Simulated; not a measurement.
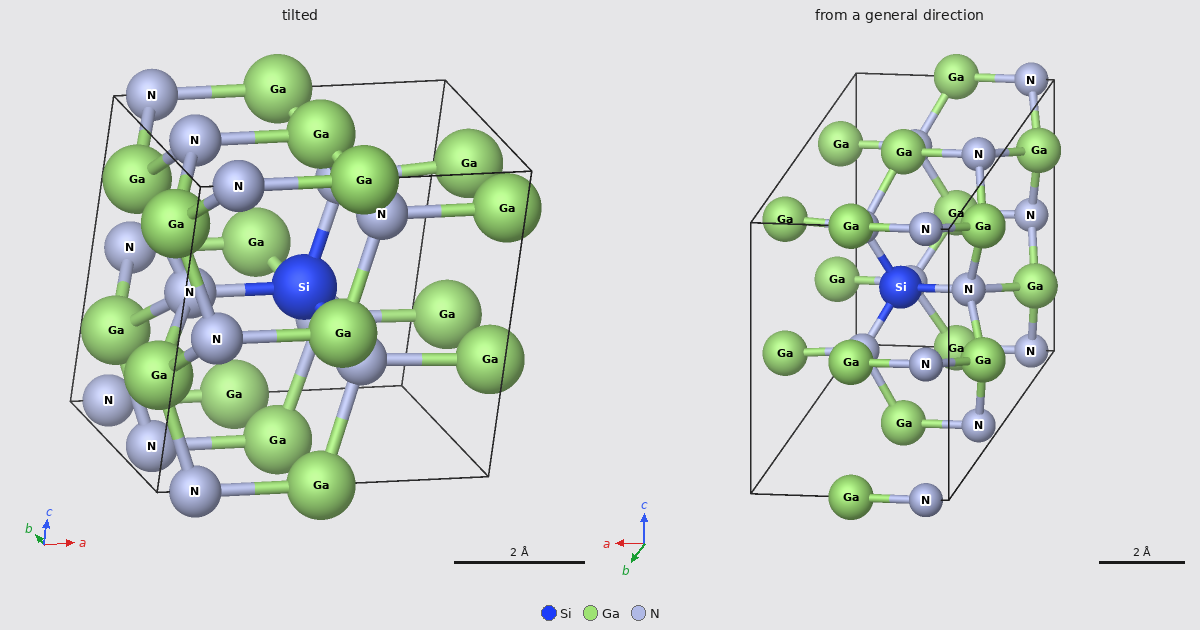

An orthographic ball-and-stick view of the structure, slightly off an axis and from a general direction. The lines enclose the supercell; boundary atoms appear with their images. The host is GaN, in a cell of 16 sites, and the cell is neutral.

Q: What has been changed against the perfect crystal?

A: Silicon on a gallium site (a substitutional impurity). It is bonded to four N in a tetrahedral arrangement at about 1.8 Å.

Method used: unnamed code, DFT PBE, scalar-relativistic, plane waves, PAW. It ran with E_cut = 420 eV, a 3×3×3 sampling of the Brillouin zone, Gaussian smearing of 0.01 eV, collinear spins.

Q: Is the defect magnetic?

A: Yes, a net moment of 0.3 μB per cell in this solution, though bands are partly filled on the k-mesh, so it needn't be a moment of the defect.

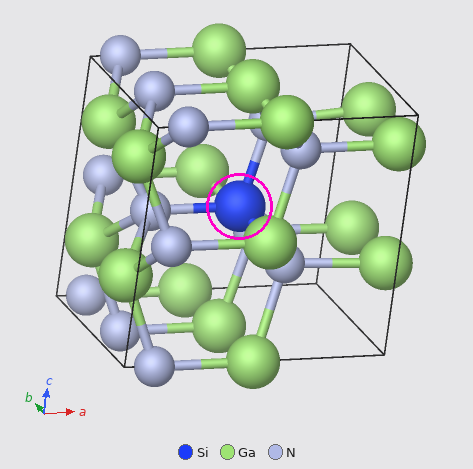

The same cell with a ring at the defect's site.

The atoms were relaxed in the host's cell with DFT PBE, scalar-relativistic, plane waves, PAW.

The PBE relaxation behind this (16 atoms in its input) took 3.5 min (wall time) on 4 threads of AMD EPYC (Zen 3), with a peak memory of 0.89 GiB. Launch command: `dft run input.yaml --threads 4 --pin off --max-ram 8192MiB --backend cpu --events-out ev --progress --plain --runs-dir out`. The machine was shared with other jobs. The program was a development build.
